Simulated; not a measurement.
# Cr₂CdS₄: spin-wave dispersion

Cr₂CdS₄, cubic, space group Fd3̄m (No. 227), a = 10.217 Å. Magnons computed with PBE with a Hubbard term (U − J = 3.5 eV on Cr, a chosen value on which the result depends), from exchange couplings between the atomic moments.

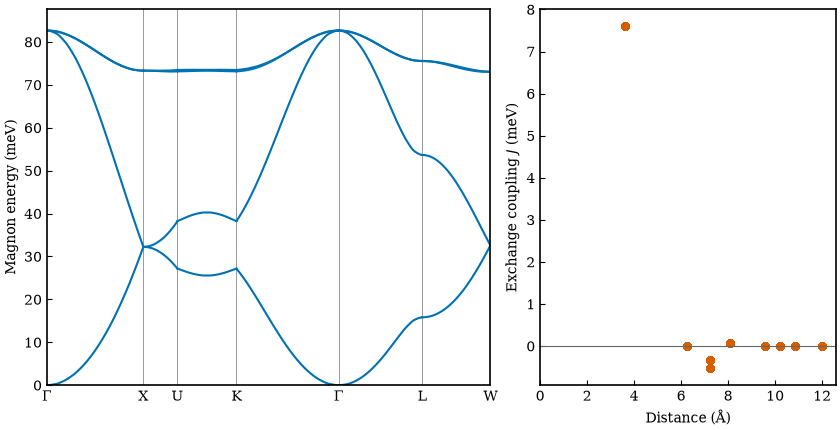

The order computed is ferromagnetic, with moments of 2.94 μB on Cr. It is the lowest of the few orders that were tried for this material, which needn't be the order found in nature. Four branches, one for each magnetic atom of the cell, reach up to 82.7 meV, at Γ. From Γ towards X the lowest branch starts as the square of the wavevector, as it should in a ferromagnet; the stiffness in that direction is about 86 meV Å². The right-hand panel shows the strongest couplings. The largest, 7.6 meV between Cr atoms 3.61 Å apart, favours parallel moments. Energies are minus the sum of J e·e′ over all pairs, each counted twice, with unit vectors e. Spin–orbit coupling, which would open a small gap at Γ, is left out.

The run (SCF, exchange couplings and bands, from a saved state, PBE+U, spin-polarised, Cr2CdS4, 14 atoms, k-mesh 6×6×6, cutoff 420 eV) took 11 min on 8 threads of Arm Neoverse V2, shared host. The earlier runs whose files it reads are not counted.
